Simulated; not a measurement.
# MgB2C2 (Pnnm):H_C (+1), local modes and isotope shifts

Aim: the vibrational modes that H_C brings to MgB2C2 (Pnnm) at charge +1. Model: a cell of 60 host atoms with 1 C taken out and 1 H put in, relaxed beforehand.

Calculated with an electronic-structure code; plane-wave PAW DFT, PBEsol; finite-displacement force constants among the atoms nearest to a defect, the others at rest; PAW set soft_1.

## Step 1: The starting structure

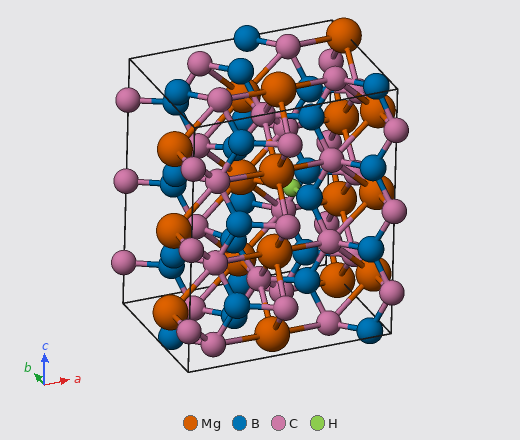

The cell as given, from a free direction (magnesium orange, boron blue, carbon pink, hydrogen green). Some periodic images of atoms are drawn too.

The cell holds 60 atoms: 12 Mg, 24 B, 23 C and 1 H. Cell: a = 8.528 Å, b = 8.528 Å, c = 8.298 Å, α = 90.0°, β = 90.0°, γ = 65.6°. It derives from MgB2C2 (space group Pnnm). Nearest the centre at fractional (0.503, 0.718, 0.500): H34 at 1.55 Å, B28 at 1.61 Å, B49 at 1.79 Å, B29 at 1.79 Å, Mg44 at 2.31 Å, Mg24 at 2.32 Å, Mg22 at 2.38 Å, C59 at 2.69 Å. The cell carries charge +1.

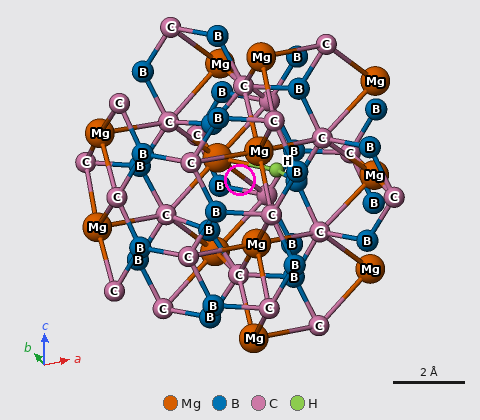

The atoms within 5 Å of the centre. A ring marks the centre wherever it is empty.

The cell's shortest repeat is 8.3 Å.

## Step 2: Vibrational modes, charge +1

Forces under small displacements give the force constants. A mode that lives on the defect needs only the atoms around it, at up to six displacements each.

The 6 atoms nearest to the defect's light atom are displaced in turn, the others stay at rest.

File phon.qp1/input.yaml:

```yaml
crystal:
  lattice:
    - [4.61713647, 7.17054466, 0.0]
    - [-4.61713647, 7.17054466, 0.0]
    - [0.0, 0.0, 8.29776874]
  atoms:
    - { symbol: Mg, position: [0.0014211971, 0.50114547585, 0.16540359404] }
    - { symbol: Mg, position: [0.49776059681, 0.00415213844, 0.16552562246] }
    - { symbol: Mg, position: [-0.0101947164, 0.00333512527, -0.00062314077] }
    - { symbol: Mg, position: [0.50492412514, 0.4936074397, -0.00062441887] }
    - { symbol: B, position: [0.30566321341, 0.4272651465, 0.16604878797] }
    - { symbol: B, position: [0.80159627909, 0.92254560475, 0.16597556466] }
    - { symbol: B, position: [0.1897270969, 0.07413818366, 0.16517714877] }
    - { symbol: B, position: [0.69717214694, 0.57397697486, 0.16512935078] }
    - { symbol: B, position: [0.41896992057, 0.80721043376, -0.00062000317] }
    - { symbol: B, position: [0.92572481742, 0.30508167658, -0.00062293374] }
    - { symbol: B, position: [0.07417034814, 0.69685163206, -0.00062322586] }
    - { symbol: B, position: [0.57452758271, 0.19492782339, -0.00062160843] }
    - { symbol: C, position: [0.00109590344, 0.21814024993, 0.16722941419] }
    - { symbol: C, position: [0.50506975255, 0.71250673798, 0.1643803089] }
    - { symbol: C, position: [0.49853293392, 0.28336663874, 0.16591498373] }
    - { symbol: C, position: [0.99614978207, 0.78373429991, 0.1657564033] }
    - { symbol: C, position: [0.21802074771, 0.50335795571, -0.00062290415] }
    - { symbol: C, position: [0.71331690878, -0.000985192, -0.000621705] }
    - { symbol: C, position: [0.27798082283, 0.99449909791, -0.0006210058] }
    - { symbol: C, position: [0.78472838154, 0.49617851599, -0.00062438831] }
    - { symbol: Mg, position: [0.00624196596, 0.49712183264, 0.49937604853] }
    - { symbol: Mg, position: [0.49603612133, -0.00017635537, 0.49938046159] }
    - { symbol: Mg, position: [-0.01214157219, 0.00295168505, 0.33236478332] }
    - { symbol: Mg, position: [0.50674657507, 0.49687364168, 0.33517836583] }
    - { symbol: B, position: [0.30619210418, 0.42829438852, 0.49937554746] }
    - { symbol: B, position: [0.79986643518, 0.92117316079, 0.49937702923] }
    - { symbol: B, position: [0.1868260703, 0.07194724062, 0.49937493306] }
    - { symbol: B, position: [0.70428379341, 0.59164542091, 0.49937226681] }
    - { symbol: B, position: [0.40564246025, 0.80822137637, 0.31054575477] }
    - { symbol: B, position: [0.92120159135, 0.30725534441, 0.33314388934] }
    - { symbol: B, position: [0.0735017707, 0.69645338316, 0.33287910457] }
    - { symbol: B, position: [0.57388719532, 0.19447739601, 0.33294864738] }
    - { symbol: C, position: [0.00264879251, 0.21930077001, 0.4993765093] }
    - { symbol: H, position: [0.66925196558, 0.7490729623, 0.49938164255] }
    - { symbol: C, position: [0.49729067689, 0.28171720187, 0.4993771013] }
    - { symbol: C, position: [0.9956466977, 0.78315966522, 0.49937600612] }
    - { symbol: C, position: [0.21820547687, 0.50461821879, 0.33254981327] }
    - { symbol: C, position: [0.7133889877, 0.00065287965, 0.33244669265] }
    - { symbol: C, position: [0.27845394095, 0.99096840819, 0.33440239821] }
    - { symbol: C, position: [0.7790406298, 0.49893727947, 0.33282984879] }
    - { symbol: Mg, position: [0.00142470162, 0.50113997406, 0.83334786406] }
    - { symbol: Mg, position: [0.4977582613, 0.00417157648, 0.8332405079] }
    - { symbol: Mg, position: [-0.01214046219, 0.00295084452, 0.66638581447] }
    - { symbol: Mg, position: [0.50672217223, 0.49689682481, 0.66356738649] }
    - { symbol: B, position: [0.30566535267, 0.42726527459, 0.83270518594] }
    - { symbol: B, position: [0.8015979934, 0.92254838091, 0.83277982189] }
    - { symbol: B, position: [0.18972347738, 0.07414687465, 0.83358379844] }
    - { symbol: B, position: [0.69717197563, 0.57397388074, 0.83362266973] }
    - { symbol: B, position: [0.40562867543, 0.80824837121, 0.68824436034] }
    - { symbol: B, position: [0.92119750256, 0.30725536291, 0.66560794879] }
    - { symbol: B, position: [0.07350113305, 0.69645456009, 0.66587397052] }
    - { symbol: B, position: [0.5738902933, 0.19448263906, 0.66580572277] }
    - { symbol: C, position: [0.00109005474, 0.21814227192, 0.83152220109] }
    - { symbol: C, position: [0.50507311822, 0.71250795732, 0.83437704549] }
    - { symbol: C, position: [0.49853460728, 0.28337128327, 0.83283987413] }
    - { symbol: C, position: [0.99615125679, 0.78373585799, 0.83299770908] }
    - { symbol: C, position: [0.21820554339, 0.50461941826, 0.66620325672] }
    - { symbol: C, position: [0.71339142386, 0.00065613764, 0.6663089109] }
    - { symbol: C, position: [0.27845055951, 0.99098233466, 0.6643572658] }
    - { symbol: C, position: [0.77903290272, 0.498937715, 0.66591903661] }
  host:
    repeats: [1, 1, 3]
    atoms:
      - { symbol: Mg, position: [0.0, 0.5, 0.5] }
      - { symbol: Mg, position: [0.5, 0.0, 0.5] }
      # ... 18 more atoms of the perfect host
total_charge: 1
basis:
  ecutwfc: 420
  xc_grid: 2
hamiltonian:
  xc: pbesol
  pseudopotentials: { kind: paw, paw: { folder: soft_1 }, xc_functional: pbe }
kpoints:
  mp_grid: { grid: [1, 1, 1] }
scf:
  occupations: { method: fermi_dirac, width: 0.01 }
  max_iter: 80
output: {}
checkpoint:
  read: "../qp1.relax_smeared.run"
  write: "../phon.qp1.run"
  compress: false
  write_wavefunctions: false
  write_every: 100000
phonons:
  supercell: [1, 1, 1]
  displaced_sites: [21, 25, 27, 33, 39, 59]
```

Command:

```
$ dft run input.yaml --threads 4 --pin off --max-ram 7536MiB --backend cpu --events-out ev --progress --plain --runs-dir out
```

Numbers of over 12 decimals in the logs are rounded to 6 here.

What it wrote:

```text
[... repeated set-up lines and file paths are left out, and long positions are rounded to six places ...]
Engine: dft, aarch64-unknown-linux-gnu
Pseudopotentials: kind: paw
Pseudopotential: Mg, paw, valence charge 10, recommended cutoff 420 eV (normal), soft_1/Mg.paw
Pseudopotential: B, paw, valence charge 3, recommended cutoff 420 eV (normal), soft_1/B.paw
Pseudopotential: C, paw, valence charge 4, recommended cutoff 420 eV (normal), soft_1/C.paw
Pseudopotential: H, paw, valence charge 1, recommended cutoff 420 eV (normal), soft_1/H.paw
Functional definition: PBEsol
  exchange = pbesol_x
  correlation = pbesol_c
Crystal: 60 atoms, lattice volume = 549.435 Å³
Basis set: ecut = 420 eV, 10723 PW (Γ), exchange–correlation on 120×120×120 points (8 copies of the dense FFT grid, shifted against one another)
Bands: 202, of which v1, the nominal top of the filled ones, is band 142 counted from 1 (141 counted from 0)
Symmetry: 1 space group operations
k-points: 1
Non-local potential: Mg, projectors of the file, l = 0: 3, l = 1: 2, l = 2: 1
Non-local potential: B, projectors of the file, l = 0: 2, l = 1: 2, l = 2: 1
Non-local potential: C, projectors of the file, l = 0: 2, l = 1: 2, l = 2: 1
Non-local potential: H, projectors of the file, l = 0: 2, l = 1: 1
PAW form: soft (Blöchl's): semilocal exchange-correlation on the pseudo side does not see the compensation charge
PAW frozen core: Mg, regenerated for the run's functional, and the local potential with it (the file was generated under x = pbe(κ = 0.804, μ = 0.219515), c = pbe(β = 0.066725))
PAW frozen core: B, regenerated for the run's functional, and the local potential with it (the file was generated under x = pbe(κ = 0.804, μ = 0.219515), c = pbe(β = 0.066725))
PAW frozen core: C, regenerated for the run's functional, and the local potential with it (the file was generated under x = pbe(κ = 0.804, μ = 0.219515), c = pbe(β = 0.066725))
PAW one-centre angular grid: Mg, 110 points (default); XC on 64 Gauss nodes
PAW one-centre angular grid: B, 110 points (default); XC on 64 Gauss nodes
PAW one-centre angular grid: C, 110 points (default); XC on 64 Gauss nodes
PAW one-centre angular grid: H, 110 points (default); XC on 64 Gauss nodes
Initial density: read from a saved state, or passed on in memory by an earlier SCF of this step, an earlier step, the calling program or the single point that the run made first
Initial wavefunctions: those read from a saved state, or passed on in memory by an earlier step or the calling program
Functional: x = pbesol(κ = 0.804, μ = 0.123457), c = pbesol(β = 0.046)
iter 1 solved again at ethr=1.03e-11 eV; its pass at ethr=3.10e-3 eV (dr2=2.94e-8 eV) is discarded
SCF iter   1: F=—  HF=-32313.187537 eV  |F-HF|=—  |Δ(HF+E_count)|=         —  Δρ=2.42e-6  dr2=2.93e-8  ethr=1.03e-11  ⟨swp⟩=2.0  Hψ=566  notcnv=0
preconditioner: auto → Resta (q_TF=auto, 2.444 Å⁻¹)  ε∞=4.2  [insulator: Δε(μ)=1.723 eV  Ē_g=12.062 eV  σ=0.010 eV  W_gap=1.00  n_scr=148 (ndim 8)  ℏωp=21.7 eV  f_vac=0.002  D(μ)=0.00/eV (n_scr^D=0)  ε∞_Penn≈4.2]
SCF iter   2: F=—  HF=-32313.187537 eV  |F-HF|=—  |Δ(HF+E_count)|=  9.06e-10  Δρ=1.41e-6  dr2=9.25e-9  ethr=1.03e-11  ⟨swp⟩=1.0  Hψ=202  notcnv=0
SCF iter   3: F=—  HF=-32313.187537 eV  |F-HF|=—  |Δ(HF+E_count)|=  6.11e-10  Δρ=3.67e-7  dr2=1.22e-9  ethr=3.26e-12  ⟨swp⟩=2.0  Hψ=330  notcnv=0
SCF iter   4: F=-32313.187537 eV  HF=-32313.187537 eV  |F-HF|=2.91e-11  |Δ(HF+E_count)|=  8.00e-11  Δρ=9.21e-8  dr2=4.76e-11  ethr=1.00e-12  ⟨swp⟩=3.0  Hψ=720  notcnv=0
SCF 1 converged in 4 iterations: F = -32313.187537 eV  dr2 = 4.76e-11
[...]
SCF 2 converged in 8 iterations: F = -32313.187520 eV  dr2 = 9.96e-13
[...]
SCF 3 converged in 5 iterations: F = -32313.187522 eV  dr2 = 1.30e-12
[...]
SCF 4 converged in 7 iterations: F = -32313.187506 eV  dr2 = 4.49e-12
[...]
SCF 5 converged in 5 iterations: F = -32313.187513 eV  dr2 = 1.32e-12
[...]
SCF 6 converged in 7 iterations: F = -32313.187504 eV  dr2 = 5.64e-12
[...]
SCF 7 converged in 5 iterations: F = -32313.187503 eV  dr2 = 1.63e-12
[...]
SCF 8 converged in 8 iterations: F = -32313.187501 eV  dr2 = 5.45e-13
[...]
SCF 9 converged in 5 iterations: F = -32313.187504 eV  dr2 = 1.20e-12
[...]
SCF 10 converged in 7 iterations: F = -32313.187511 eV  dr2 = 5.37e-12
[...]
SCF 11 converged in 5 iterations: F = -32313.187509 eV  dr2 = 1.16e-12
[...]
SCF 12 converged in 7 iterations: F = -32313.187529 eV  dr2 = 1.48e-12
[...]
SCF 13 converged in 5 iterations: F = -32313.187530 eV  dr2 = 1.18e-12
[...]
SCF 14 converged in 8 iterations: F = -32313.187466 eV  dr2 = 1.20e-12
[...]
SCF 33 converged in 5 iterations: F = -32313.187445 eV  dr2 = 1.26e-12
[...]
SCF 34 converged in 8 iterations: F = -32313.187485 eV  dr2 = 5.82e-13
[...]
SCF 35 converged in 5 iterations: F = -32313.187496 eV  dr2 = 1.23e-12
[...]
SCF 36 converged in 8 iterations: F = -32313.187435 eV  dr2 = 8.96e-13
[...]
SCF 37 converged in 5 iterations: F = -32313.187435 eV  dr2 = 1.40e-12
SCF converged after 4 iterations
Free energy (F): -32313.187537 eV
Harris-Foulkes:  -32313.187537 eV  (|F-HF|=2.91e-11)
Internal energy: -32313.187537 eV  (E = F + TS)
E sigma→0 (E₀):  -32313.187537 eV
Fermi energy:    8.471374 eV
--- Per-component energies (eV) ---
  E_band       = -3701.432699
  E_kinetic    = 4061.331439
  E_local      = -23598.740963  (includes V_loc(G=0)·N_el)
  E_nonlocal   = 3075.581795
  E_hartree    = 8087.484460
  E_xc         = -2187.059950
  E_vxc        = -2681.703359  (∫ρ·V_xc dr)
  E_paw        = -7480.270713  (= ΣΔE_a)
  E_vpaw       = -732.868798  (= ΣTr[D̂ρ^β])
  E_aug_tail   = -0.002063  (compensation charges beyond the density's cutoff)
  E_ewald      = -14273.056262
  E_core_change = 1.544721  (= ΣΔE_core)
  E_smearing   = -0.000000  (= −TS)
  E_closure    = -0.000000  (closes the sum)
  E_deformation_potential = 16.415575  (in the stress; not in F)
  Σ components = -32313.187537   (vs F -32313.187537, Δ=0.00e0)
--- Forces (eV/Å), atoms counted from 1 ---
  atom   1  Mg     0.00036073    -0.00030664     0.00011470
  atom   2  Mg    -0.00061069    -0.00039888    -0.00001584
  [... 19 atoms left out ...]
  atom  22  Mg    -0.00052266    -0.00154753     0.00010281
  [... 1 atom left out ...]
  atom  24  Mg    -0.00018308     0.00035206     0.00149678
  [... 3 atoms left out ...]
  atom  28  B     -0.00180286    -0.00076155     0.00036596
  atom  29  B      0.00006365     0.00076240    -0.00188294
  [... 4 atoms left out ...]
  atom  34  H     -0.00070040     0.00042673    -0.00016242
  [... 4 atoms left out ...]
  atom  39  C      0.00037058    -0.00144962     0.00077254
  [... 4 atoms left out ...]
  atom  44  Mg     0.00009673     0.00050349    -0.00141963
  [... 4 atoms left out ...]
  atom  49  B      0.00062968     0.00044475     0.00005626
  [... 9 atoms left out ...]
  atom  59  C      0.00000358    -0.00134499    -0.00068651
  atom  60  C      0.00111457    -0.00153271     0.00141919
  max |Σ_I F_I| component: 4.47e-6 eV/Å
--- Band table (eV) ---
  k-point 0: bands = ["-67.0464", "-66.9471", "-66.9433", "-66.8270", [... 194 left out ...] "16.7568", "16.8912", "16.9024", "16.9564"]
--- Phonons: 36 displaced members + reference (amplitude 0.0025 Å, Σ member SCF iterations 230) ---
  symmetry images taken by strict's conditions (phonons.symmetry_images: auto; settled by no image being taken that strict refuses)
  force constants formed among 6 of 60 sites (Mg 21, B 25, B 27, H 33, C 39, C 59); the other 54 at rest. The modes move the named sites alone.
  the frequencies, the zero-point energy and the sums are of the block with the acoustic sum rule laid on its rows. Row sums over every site: 2.2e-4 eV/Å² at the most
  transpose residual: 1.2e-4 eV/Å²
  largest component of a force at the reference: 2.3e-3 eV/Å on a named site, 2.1e-3 eV/Å on a site at rest
  frequencies among the named sites at Γ of the cell (cm⁻¹): 179.64 326.00 341.87 384.41 469.62 513.65 549.52 556.36 572.74 756.11 785.50 884.63 891.16 904.45 933.62 980.31 1078.36 2228.08
  unstable modes among the named sites: 0
  frequencies as built, with no sum rule (cm⁻¹): 179.64 326.00 341.87 384.41 469.62 513.66 549.52 556.36 572.74 756.12 785.49 884.63 891.16 904.45 933.62 980.31 1078.36 2228.09
  zero-point energy: 0.826728 eV/cell   skipped modes (ω ≤ 0): 0
  not written: the harmonic force-constant file, the file of eigenvectors (these modes' are written with the force constants), the density of states and the dispersion, which are of every site
```

Run time: 66 s. Hardware: 4 threads of Arm Neoverse V2, shared host; peak memory 0.7 GiB.

The column dr2 measures how far the density is from self-consistency, as an energy; F and HF (Harris–Foulkes) agree once it is small.

Frequencies (cm⁻¹): 180, 326, 342, 384, 470, 514, 550, 556, 573, 756, 786, 885, 891, 904, 934, 980, 1078, 2228.

The highest modes, neighbours within 0.3 cm⁻¹ together, with the atoms that hold the largest share of the mass-weighted motion:

```tsv
mode (cm⁻¹)	modes	mostly on	share
2228	1	H34	0.94
1078	1	B28 and 2 C	0.99
980	1	2 C atoms	0.82
934	1	2 C atoms	0.85
904	1	B26	0.99
891	1	B26	0.98
885	1	2 C atoms	0.69
786	1	H34	0.48
756	1	H34	0.56
573	1	B26	0.66
556	1	2 B atoms	0.50
550	1	B28 and 2 C	0.90
```

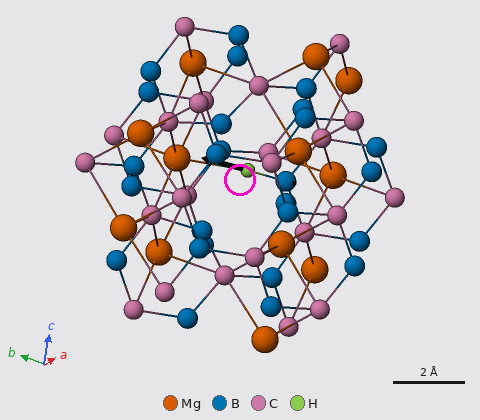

Displacements in the mode at 2228 cm⁻¹; arrows are exaggerated. A ring marks the centre wherever it is empty.

The same force constants with one atom's mass changed (harmonic; one of equivalent atoms and modes; a selection: the three modes with most weight on each atom were tried, and rows pass where the shift fits the atom's share). 0.113 u is the muon, whose zero-point motion makes the harmonic value poor.

```tsv
atom	mass (u)	new mass (u)	mode (cm⁻¹)	with the new mass (cm⁻¹)	old over new
B28	10.810	10.013	1078	1100	0.981
B28	10.810	10.013	514	528	0.973
B28	10.810	10.013	384	391	0.983
H34	1.008	0.113	2228	6478	0.344
H34	1.008	2.014	2228	1626	1.371
H34	1.008	3.016	2228	1373	1.623
Mg22	24.305	25.983	342	331	1.034
Mg22	24.305	25.983	326	316	1.033
Mg22	24.305	25.983	180	174	1.033
```

## Step 3: Results

| Item | Value |
| --- | --- |
| atoms displaced | 6 |
| highest modes | 2228, 1078, 980, 934 cm⁻¹ |
| highest mode lies on | H34, share 0.94 |

What this shows: The highest mode among the displaced atoms lies at 2228 cm⁻¹, with a share of 0.94 on H34. More than 3 % above the host's highest zone-centre mode (1251 cm⁻¹, from a linear-response run of the host's unit cell, which may be at another functional or a lower cutoff, so it is good to some per cent) lie 2228 cm⁻¹ (H34). A mode above the host's spectrum can't spread into the crystal, and holding atoms can only lower the highest mode, so that one is local unless the host has higher modes off the zone centre. In the relaxed cell the nearest neighbours of H34 are B28 at 1.25 Å, Mg22 at 2.03 Å and B26 at 2.18 Å. Deuterium moves the 2228 cm⁻¹ mode to 1626 cm⁻¹, a ratio of 1.371 against √2 = 1.414 for a hydrogen on a fixed wall. These values are harmonic: anharmonicity lowers a free stretch of hydrogen by some per cent, and for hydrogen in a short hydrogen bond or a bridge it is much larger. Limits: harmonic modes at zero temperature, the far atoms held, one cell of 60 atoms sampled at the zone centre, and PBEsol's own bond lengths, which move frequencies by a few per cent.

[Logs are printed without paths, hosts, clocks, repeated set-up lines and the standing remarks that a program may print on its own settings, such as how far it seeks lower states.]

[Hosts, paths, dates, database ids (printed as entryN), source tags and the programs' standing remarks are cut or masked in the printed files.]

[For some hosts the program warned that the k-mesh of the response run may be too coarse for force constants and the static dielectric constant; such warnings are not shown here.]
